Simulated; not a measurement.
# Atoms in CuCl

CuCl in the cubic space group F4̄3m, with a = 5.357 Å. The picture shows the structure after relaxing cell and atoms with r²SCAN.

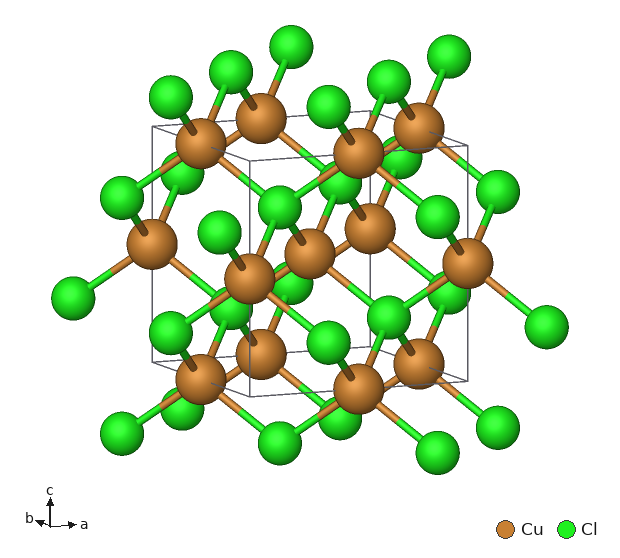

The frame is the conventional cell. Atoms beyond the cell are drawn where they complete the neighbours of those inside.

## Read from the plot

1. By how many Cl atoms is Cu surrounded, and in which shape?
2. And seen from Cl: to which atoms is it bound?
3. Which formula do these two numbers give?

## Answers

1. Four Cl, at the corners of a regular tetrahedron, 2.32 Å away.
2. To four Cu.
3. Each Cu has 4 bonds to Cl and each Cl has 4 to Cu, so there is 4/4 = 1 Cl for each Cu: CuCl.

Measured cost: 14 s on 4 threads of Arm Neoverse V2, shared host (cell relaxation, r2SCAN, CuCl, 2 atoms, k-mesh 9×9×9, cutoff 500 eV).
